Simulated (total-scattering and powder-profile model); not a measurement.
# BaCu₂As₂ on a powder diffractometer, simulated

BaCu₂As₂ in the tetragonal space group I4/mmm, with a = 4.233 Å and c = 11.667 Å (computed by DFT). The scan is simulated, not measured: kinematic lines for Cu Kα₁ and Kα₂ radiation, an instrument's peak width, crystallites of 25 nm, a background and counting noise; each point is the mean of eight steps.

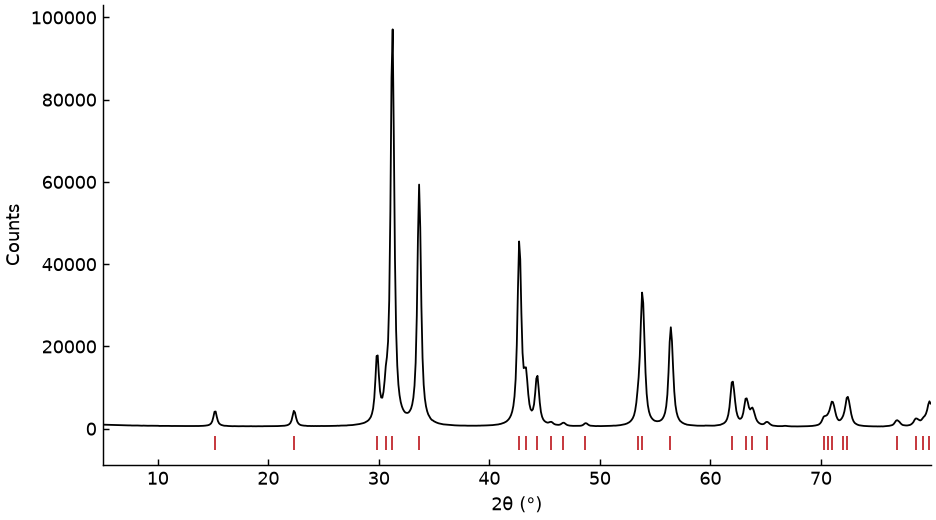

The ticks mark the lines that reach 0.4 % of the strongest. Of the 18 that reach 3 % of the strongest, 16 form maxima of their own and two merge with neighbours. The highest peak, at 31.23°, is (103) with d = 2.864 Å. Kα₂ sets a second peak of half the height beside each line, 0.21° higher for (312) at 72.4°, where a line is 0.42° wide, so that the two merge.
